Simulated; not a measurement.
**Single-point calculation of BeCl$_{3}$ (charge −1)**

System: BeCl$_{3}$, charge −1.
Method: UKS PBE-D4/def2-TZVPD.

The geometry comes from this level: PBE0-D4/def2-TZVPD.

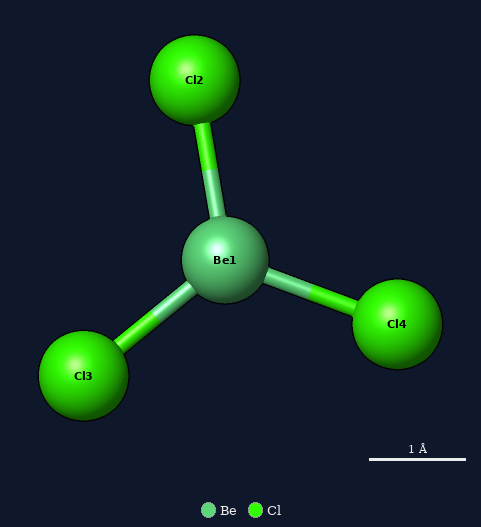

**Figure 1.** The structure (ball-and-stick view, seen on its broad side; atoms are numbered from 1 in the order of the input). Sticks mark near contacts.

Input file
```yaml
crystal:
  periodic: [false, false, false]
  atoms:
    - {symbol: Be, position_ang: [0.000050, -0.000627, 0.000408]}
    - {symbol: Cl, position_ang: [1.818843, -0.082660, -0.641162]}
    - {symbol: Cl, position_ang: [-0.406523, 0.951115, 1.629782]}
    - {symbol: Cl, position_ang: [-1.412370, -0.867828, -0.989028]}
basis:
  gaussian: {orbitals: def2-TZVPD, initial_orbitals: start.molden}
total_charge: -1
magnetization: {spin_polarized: true, initial_magnetization: 0}
hamiltonian: {xc: pbe, dispersion: d4}
scf: {omitted_lower_state_checks: [starts]}
output: {orbitals: {seedname: orbitals}}
```

Launch command:
```bash
dft run in.yaml --threads 4 --pin off --events-out ev --progress --plain --max-ram 3916MiB
```

The program's output
```
Functional definition: PBE
  name "PBE"
  cite "Perdew, Burke & Ernzerhof, Phys. Rev. Lett. 77, 3865 (1996) doi:10.1103/PhysRevLett.77.3865"
  parent pbe
  parameter kappa = 0.804
  parameter beta = 0.06672455060314922
  exchange = pbe_x(kappa = kappa, mu = beta*pi^2/3)
  correlation = pbe_c(beta = beta)
these checks for a lower state are left out or cut short: starts
997 factors; their error is unknown
mean field evaluation 1: about -37962.4123 eV, gradient 9.9e0 eV
mean field evaluation 2: about -37962.4919 eV, gradient 1.3e-1 eV
mean field evaluation 4: about -37962.4797 eV, gradient 2.8e-4 eV
mean field -37962.47972410 eV, -1395.0953979677 hartree, gradient 1.1e-5 eV, S^2 0.000000; 0 other end points of the search recorded, 0 dependent functions left out
reference -37962.47977751 eV, -1395.0953999306 hartree; 28, 28 occupied and 132, 132 virtual orbitals, 997 factors
Total energy: -37962.60476014 eV, -1395.0999929576 hartree
Checks for a lower state left out: starts
```

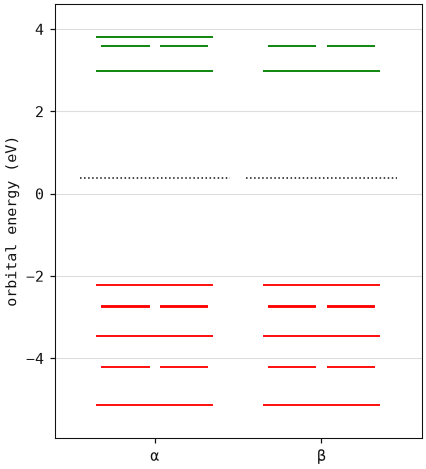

**Figure 2.** Orbital energies near the frontier for α and β spins; the dotted line parts filled from empty levels, and levels within 0.02 eV of each other stand side by side. α: highest filled −2.22 eV, lowest empty 2.99 eV, 5.21 eV apart; β: highest filled −2.22 eV, lowest empty 2.99 eV, 5.21 eV apart.

Summary

- outcome: converged
- total energy: −37962.6048 eV
- mean-field energy: −37962.4798 eV
- dispersion energy: −0.1250 eV
- SCF solution under orbital rotations: stable
- HOMO: −2.22 eV
- LUMO: 2.99 eV
- hardware: 4 threads of Arm Neoverse V1, 23 GiB of memory available, shared host
- wall time: 2 s (CPU time 6.5 s)
- peak memory: 0.38 GiB
